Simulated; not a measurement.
Run report: Zr3Cd2, geometry relaxation (part 1 of 2)

Zr3Cd2 (5 atoms in the cell), computed with DFT PBEsol, scalar-relativistic, plane waves, PAW, no spin polarisation.

The structure derives from an entry of the Crystallography Open Database. It belongs to a series of runs on one base structure; here: relaxed at -1 GPa. Figures and captions count atoms from 1; the log counts them from 0 in places.

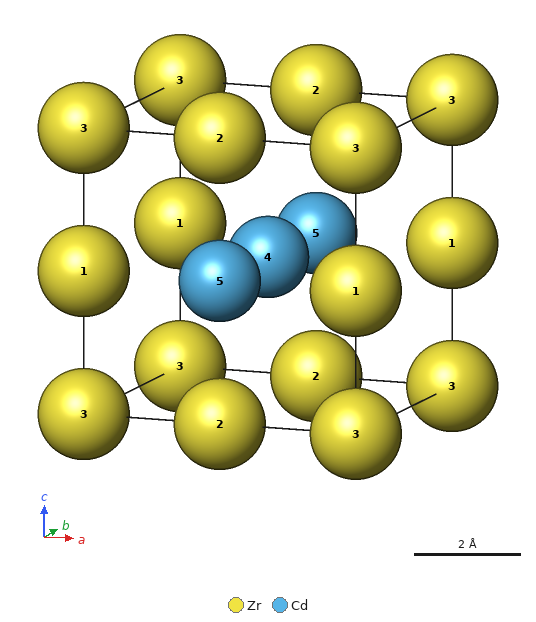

**Figure 1.** The starting structure (spheres-only view of the cell of the calculation, seen slightly off an axis; atoms are numbered from 1 in the order of the input). An atom can appear more than once, as a periodic image.

### Summary

- outcome: converged
- space group (tolerance 0.01 Å): P4/mmm (123)
- electrons treated: 76
- free energy: −28748.0202 eV
- Fermi energy: 9.019 eV
- gap on the k-point mesh: none (metallic)
- pressure: −1.01 GPa
- final volume: 157.63 Å³
- largest force (length of the vector) at the end: under 0.001 eV/Å
- final cell: a = 5.536 Å, b = 5.143 Å, c = 5.536 Å, α = 90.00°, β = 90.00°, γ = 90.00°
- hardware: 1 thread of Arm Neoverse V1, 24 GiB of memory available, shared host
- wall time: 3.9 min
- peak memory: 0.84 GiB

### Remarks

The program warns: near-symmetries of the structure were not used.

### Input
```yaml
crystal:
  lattice:
    - [5.5196658043, 0.0, 0.0]
    - [0.0, 5.1074110563, 0.0]
    - [0.0, 0.0, 5.5198420782]
  atoms:
    - { symbol: Zr, position: [0.0, 0.0, 0.5] }
    - { symbol: Zr, position: [0.5, 0.0, 0.0] }
    - { symbol: Zr, position: [0.0, 0.0, 0.0] }
    - { symbol: Cd, position: [0.5, 0.5, 0.5] }
    - { symbol: Cd, position: [0.5, 0.0, 0.5] }
basis:
  ecutwfc: 420
kpoints:
  mp_grid: { grid: [8, 8, 8] }
hamiltonian:
  xc: pbesol
scf:
  occupations: { method: gaussian, width: 0.1 }
output:
  forces: true
  stress: true
  eigenvalues: true
  write_density: true
  write_potential: true
  elf: true
  volumetric_format: npy
relax:
  adjacent_minimum: "off"
  f_tol: 0.008
  max_steps: 50
  cell: { stress_tol: 0.08, p_target: -1.0 }
```

Run as:
```bash
dft run input.yaml --threads 1 --pin off --max-ram 2560MiB --backend cpu --events-out ev --progress --plain --runs-dir out
```

### What the program printed
```
Warning: 8 symmetry operations that the atoms keep within the bar at which the run's group was sought (crystal.symmetry.tolerance 1.0e-5, or twice it) were not taken beside the 8 unitary ones that the detection took (of a slab, those that keep its plane). If the more symmetric cell is meant, write the vectors of crystal.lattice to more decimals, or, with the positions in fractional coordinates, give it by lengths and angles (which lays the cell in the standard orientation, to which the deck's other Cartesian keys then refer), with the lengths that are meant to be equal typed equal, the angles likewise, and each angle that the symmetry fixes typed at its exact value (of a frozen-density pass: in the run whose state it reads). The detection then takes those 8 too, where the atoms keep them as a group. The lattice (crystal.lattice as typed, or as saved on a frozen-density pass laid at its state's geometry) misses each of them by more than the tolerance, the farthest off changing a squared length by the fraction 6.4e-5. The run does not impose them: its cell is that one, or, where this deck is also told that its lattice was moved onto its group, that cell laid onto the operations that were taken. If the cell is strained on purpose, what lies past the tolerance is rightly left out.
Engine: dft, aarch64-unknown-linux-gnu
Pseudopotentials: kind: paw
Pseudopotential: Zr, paw, valence charge 12, recommended cutoff 420 eV (normal), Zr.paw
Pseudopotential: Cd, paw, valence charge 20, recommended cutoff 420 eV (normal), Cd.paw
Functional definition: PBEsol
  exchange = pbesol_x
  correlation = pbesol_c
Crystal: 5 atoms, lattice volume = 155.611 Å³
Basis set: ecut = 420 eV, 3085 PW (Γ), exchange–correlation on 80×72×80 points (8 copies of the dense FFT grid, shifted against one another)
Bands: 46, of which v1, the nominal top of the filled ones, is band 38 counted from 1 (37 counted from 0)
Symmetry: 8 space group operations
Space group: Pmmm (ITA 47), of the structure as read, at distance tolerance 5.4e-5 Å
k-points: 125 of 512
Non-local potential: Zr, projectors of the file, l = 0: 3, l = 1: 2, l = 2: 2, l = 3: 2
Non-local potential: Cd, projectors of the file, l = 0: 3, l = 1: 2, l = 2: 2, l = 3: 1
PAW form: soft (Blöchl's): semilocal exchange-correlation on the pseudo side does not see the compensation charge
PAW frozen core: Zr, regenerated for the run's functional, and the local potential with it (the file was generated under x = pbe(κ = 0.804, μ = 0.2195149727645171), c = pbe(β = 0.06672455060314922))
PAW frozen core: Cd, regenerated for the run's functional, and the local potential with it (the file was generated under x = pbe(κ = 0.804, μ = 0.2195149727645171), c = pbe(β = 0.06672455060314922))
PAW one-centre angular grid: Zr, 590 points (default); XC on 64 Gauss nodes
PAW one-centre angular grid: Cd, 590 points (default); XC on 64 Gauss nodes
Initial density: superposition of atomic densities (neutral atoms: chi_scale 0, normalization atom), corrected by the library's trained network
Initial wavefunctions: pseudopotential atomic-orbital guess
Functional: x = pbesol(κ = 0.804, μ = 0.12345679012345678), c = pbesol(β = 0.046)
SCF iter   1: F=—  HF=-28748.087736 eV  |F-HF|=—  |Δ(HF+E_count)|=         —  Δρ=8.01e-3  dr2=2.83e-1  ethr=1.77e-3  ⟨swp⟩=5.6  Hψ=19095  notcnv=0
preconditioner: auto → LDOS  [metal: Δε(μ)=0.004 eV  Ē_g=7.116 eV  σ=0.100 eV  W_gap=0.02  n_scr=30 (ndim 8)  ℏωp=17.9 eV  f_vac=0.062  D(μ)=5.41/eV (n_scr^D=32)  β→1.0]
SCF iter   2: F=—  HF=-28748.035197 eV  |F-HF|=—  |Δ(HF+E_count)|=   5.25e-2  Δρ=4.57e-3  dr2=2.52e-2  ethr=3.73e-4  ⟨swp⟩=2.7  Hψ=10578  notcnv=0  defer=261
SCF iter   3: F=—  HF=-28748.030877 eV  |F-HF|=—  |Δ(HF+E_count)|=   4.32e-3  Δρ=2.04e-3  dr2=6.43e-3  ethr=3.32e-5  ⟨swp⟩=2.0  Hψ=10215  notcnv=0  defer=261
SCF iter   4: F=—  HF=-28748.029556 eV  |F-HF|=—  |Δ(HF+E_count)|=   1.32e-3  Δρ=8.07e-4  dr2=1.14e-3  ethr=8.45e-6  ⟨swp⟩=2.0  Hψ=9858  notcnv=0  defer=261
SCF iter   5: F=—  HF=-28748.029248 eV  |F-HF|=—  |Δ(HF+E_count)|=   3.08e-4  Δρ=1.76e-4  dr2=5.19e-5  ethr=1.50e-6  ⟨swp⟩=2.1  Hψ=8015  notcnv=0  defer=256
SCF iter   6: F=—  HF=-28748.029249 eV  |F-HF|=—  |Δ(HF+E_count)|=   1.55e-6  Δρ=5.50e-5  dr2=3.56e-6  ethr=6.83e-8  ⟨swp⟩=2.0  Hψ=7985  notcnv=0  defer=193
SCF iter   7: F=—  HF=-28748.029249 eV  |F-HF|=—  |Δ(HF+E_count)|=   1.72e-7  Δρ=2.39e-5  dr2=5.53e-7  ethr=4.69e-9  ⟨swp⟩=2.0  Hψ=10075  notcnv=0  defer=193
SCF iter   8: F=-28748.029249 eV  HF=-28748.029249 eV  |F-HF|=2.11e-8  |Δ(HF+E_count)|=   5.48e-8  Δρ=6.96e-6  dr2=2.64e-8  ethr=1.32e-10  ⟨swp⟩=13.4  Hψ=36991  notcnv=0
SCF 1 converged in 8 iterations: F = -28748.029249 eV  dr2 = 2.64e-8
  greatest PAW one-centre occupation: 1.000 electrons in one spin orbital (limit 2), on the Cd atom at site 4 (counted from 0), in its partial waves of l = 0
relax step   1: F+E_penalty+E_count = -28748.02924896 eV  Δ(F+E_penalty+E_count) = +0.000e0 eV  max|allowed force component| = 2.367e-29 eV/Å  Δτ_max = 0.0000 Å  P = -0.473 GPa  Ω = 155.611 Å³  (8 SCF iters, dr2 threshold 1.00e-7 eV, accepted)
Crystal: 5 atoms, lattice volume = 158.396 Å³
Basis set: ecut = 420 eV, 3093 PW (Γ), exchange–correlation on 80×72×80 points (8 copies of the dense FFT grid, shifted against one another)
Initial density: handed on by an earlier stage of this run
Initial wavefunctions: those handed on with the density
iter 1 solved again at ethr=3.10e-5 eV; its pass at ethr=3.10e-3 eV (dr2=2.36e-2 eV) is discarded
SCF iter   1: F=—  HF=-28748.018353 eV  |F-HF|=—  |Δ(HF+E_count)|=         —  Δρ=1.86e-3  dr2=2.35e-2  ethr=3.10e-5  ⟨swp⟩=1.0  Hψ=24038  notcnv=0
preconditioner: auto → LDOS  [metal: Δε(μ)=0.034 eV  Ē_g=7.194 eV  σ=0.100 eV  W_gap=0.19  n_scr=30 (ndim 8)  ℏωp=17.7 eV  f_vac=0.043  D(μ)=6.07/eV (n_scr^D=48)  β→1.0]
SCF iter   2: F=—  HF=-28748.014846 eV  |F-HF|=—  |Δ(HF+E_count)|=   3.51e-3  Δρ=1.38e-3  dr2=2.19e-3  ethr=3.09e-5  ⟨swp⟩=2.0  Hψ=7999  notcnv=0
SCF iter   3: F=—  HF=-28748.014493 eV  |F-HF|=—  |Δ(HF+E_count)|=   3.54e-4  Δρ=8.56e-4  dr2=1.04e-3  ethr=2.89e-6  ⟨swp⟩=2.0  Hψ=10335  notcnv=0
SCF iter   4: F=—  HF=-28748.014225 eV  |F-HF|=—  |Δ(HF+E_count)|=   2.67e-4  Δρ=2.76e-4  dr2=1.71e-4  ethr=1.37e-6  ⟨swp⟩=2.0  Hψ=7218  notcnv=0
SCF iter   5: F=—  HF=-28748.014195 eV  |F-HF|=—  |Δ(HF+E_count)|=   3.02e-5  Δρ=6.54e-5  dr2=9.45e-6  ethr=2.25e-7  ⟨swp⟩=2.0  Hψ=7559  notcnv=0
SCF iter   6: F=-28748.014193 eV  HF=-28748.014194 eV  |F-HF|=2.96e-7  |Δ(HF+E_count)|=   1.63e-6  Δρ=1.92e-5  dr2=4.75e-7  ethr=6.58e-10  ⟨swp⟩=8.7  Hψ=41332  notcnv=0
SCF 2 converged in 6 iterations: F = -28748.014193 eV  dr2 = 4.75e-7
relax step   2: F+E_penalty+E_count = -28748.01419333 eV  Δ(F+E_penalty+E_count) = +1.506e-2 eV  max|allowed force component| = 5.680e-30 eV/Å  Δτ_max = 0.0000 Å  P = -1.253 GPa  Ω = 158.396 Å³  energy of the carried Pulay correction = -3.173e-4 eV  (6 SCF iters, dr2 threshold 5.00e-7 eV, accepted)
Crystal: 5 atoms, lattice volume = 157.626 Å³
iter 1 solved again at ethr=3.59e-6 eV; its pass at ethr=3.10e-3 eV (dr2=2.73e-3 eV) is discarded
SCF iter   1: F=—  HF=-28748.020464 eV  |F-HF|=—  |Δ(HF+E_count)|=         —  Δρ=6.31e-4  dr2=2.85e-3  ethr=3.59e-6  ⟨swp⟩=2.2  Hψ=22201  notcnv=0
preconditioner: auto → LDOS  [metal: Δε(μ)=0.013 eV  Ē_g=7.132 eV  σ=0.100 eV  W_gap=0.07  n_scr=30 (ndim 8)  ℏωp=17.7 eV  f_vac=0.042  D(μ)=5.98/eV (n_scr^D=48)  β→1.0]
SCF iter   2: F=—  HF=-28748.020035 eV  |F-HF|=—  |Δ(HF+E_count)|=   4.30e-4  Δρ=4.27e-4  dr2=2.02e-4  ethr=3.59e-6  ⟨swp⟩=2.0  Hψ=7958  notcnv=0
SCF iter   3: F=—  HF=-28748.020020 eV  |F-HF|=—  |Δ(HF+E_count)|=   1.45e-5  Δρ=2.86e-4  dr2=1.14e-4  ethr=2.65e-7  ⟨swp⟩=2.0  Hψ=10433  notcnv=0
SCF iter   4: F=—  HF=-28748.019991 eV  |F-HF|=—  |Δ(HF+E_count)|=   2.90e-5  Δρ=9.06e-5  dr2=1.89e-5  ethr=1.50e-7  ⟨swp⟩=2.0  Hψ=7040  notcnv=0
SCF iter   5: F=—  HF=-28748.019988 eV  |F-HF|=—  |Δ(HF+E_count)|=   3.83e-6  Δρ=2.26e-5  dr2=1.20e-6  ethr=2.49e-8  ⟨swp⟩=2.0  Hψ=7056  notcnv=0
SCF iter   6: F=-28748.019987 eV  HF=-28748.019987 eV  |F-HF|=3.85e-8  |Δ(HF+E_count)|=   1.71e-7  Δρ=6.68e-6  dr2=5.53e-8  ethr=4.60e-10  ⟨swp⟩=9.3  Hψ=36176  notcnv=0
SCF 3 converged in 6 iterations: F = -28748.019987 eV  dr2 = 5.53e-8
relax step   3: F+E_penalty+E_count = -28748.01998746 eV  Δ(F+E_penalty+E_count) = -5.794e-3 eV  max|allowed force component| = 1.060e-28 eV/Å  Δτ_max = 0.0000 Å  P = -1.005 GPa  Ω = 157.626 Å³  energy of the carried Pulay correction = -2.295e-4 eV  (6 SCF iters, dr2 threshold 3.50e-7 eV, accepted)
Initial wavefunctions: pseudopotential atomic-orbital guess (no wavefunctions were taken with the density)
iter 1 solved again at ethr=4.63e-7 eV; its pass at ethr=3.10e-3 eV (dr2=3.52e-4 eV) is discarded
SCF iter   1: F=—  HF=-28748.020219 eV  |F-HF|=—  |Δ(HF+E_count)|=         —  Δρ=2.12e-5  dr2=1.43e-7  ethr=4.63e-7  ⟨swp⟩=3.0  Hψ=33457  notcnv=0
eigensolver tolerance schedule: the retry pair's looser diagonalisation over-reported the residual by 2463.13 of it (diagonalisation noise at 0.58 of the residual, at the tolerance the schedule requests for it); recorded, not acted on — ethr = c·dr2/N_el stays at c = 1.0e-1
preconditioner: auto → LDOS  [metal: Δε(μ)=0.021 eV  Ē_g=7.150 eV  σ=0.100 eV  W_gap=0.12  n_scr=30 (ndim 8)  ℏωp=17.7 eV  f_vac=0.042  D(μ)=5.98/eV (n_scr^D=48)  β→1.0]
SCF iter   2: F=—  HF=-28748.020208 eV  |F-HF|=—  |Δ(HF+E_count)|=   1.07e-5  Δρ=1.20e-5  dr2=1.55e-7  ethr=1.88e-10  ⟨swp⟩=3.0  Hψ=11344  notcnv=0
SCF iter   3: F=—  HF=-28748.020208 eV  |F-HF|=—  |Δ(HF+E_count)|=   4.99e-8  Δρ=2.83e-6  dr2=7.73e-9  ethr=1.88e-10  ⟨swp⟩=2.0  Hψ=9944  notcnv=0
SCF iter   4: F=—  HF=-28748.020208 eV  |F-HF|=—  |Δ(HF+E_count)|=   3.03e-9  Δρ=4.70e-7  dr2=4.00e-10  ethr=1.02e-11  ⟨swp⟩=2.0  Hψ=10235  notcnv=0
SCF iter   5: F=-28748.020208 eV  HF=-28748.020208 eV  |F-HF|=3.27e-11  |Δ(HF+E_count)|=  7.28e-12  Δρ=1.44e-7  dr2=5.39e-11  ethr=1.00e-12  ⟨swp⟩=7.2  Hψ=27681  notcnv=0
SCF 4 converged in 5 iterations: F = -28748.020208 eV  dr2 = 5.39e-11
relax step   4: F+E_penalty+E_count = -28748.02020829 eV  Δ(F+E_penalty+E_count) = -2.208e-4 eV  max|allowed force component| = 1.035e-28 eV/Å  Δτ_max = 0.0000 Å  P = -1.006 GPa  Ω = 157.626 Å³  stress off target by 1.49e-2 GPa  SCF on the basis re-selected at this cell (its energy is not comparable with the rows above)  (5 SCF iters)
```

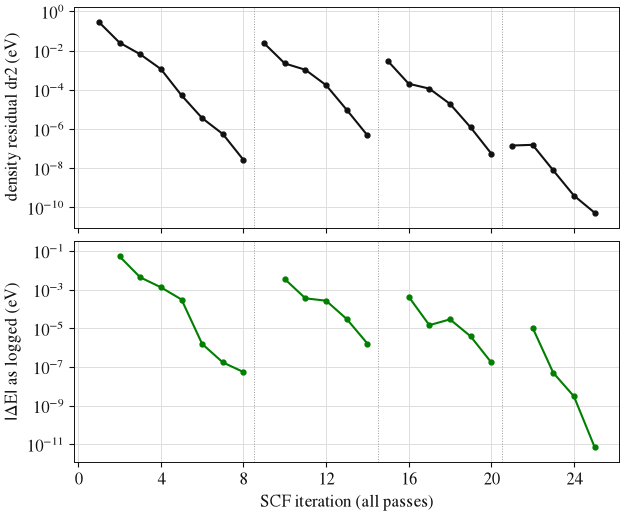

**Figure 2.** Convergence of the self-consistent field: density residual dr2 and size of the energy change against the SCF iteration. The dotted lines part the SCF passes of the relaxation: geometry steps, rejected trials and re-solves on a re-selected basis. The passes take 8, 6, 6 and 5 iterations.

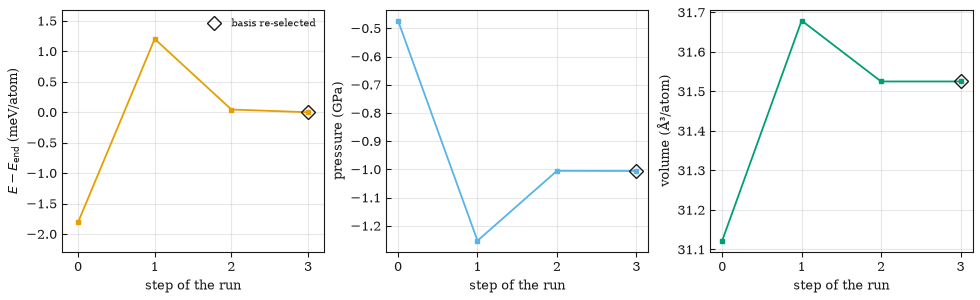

**Figure 3.** Progress of the relaxation, step by step (the first geometry is step 0 here and step 1 in the log).
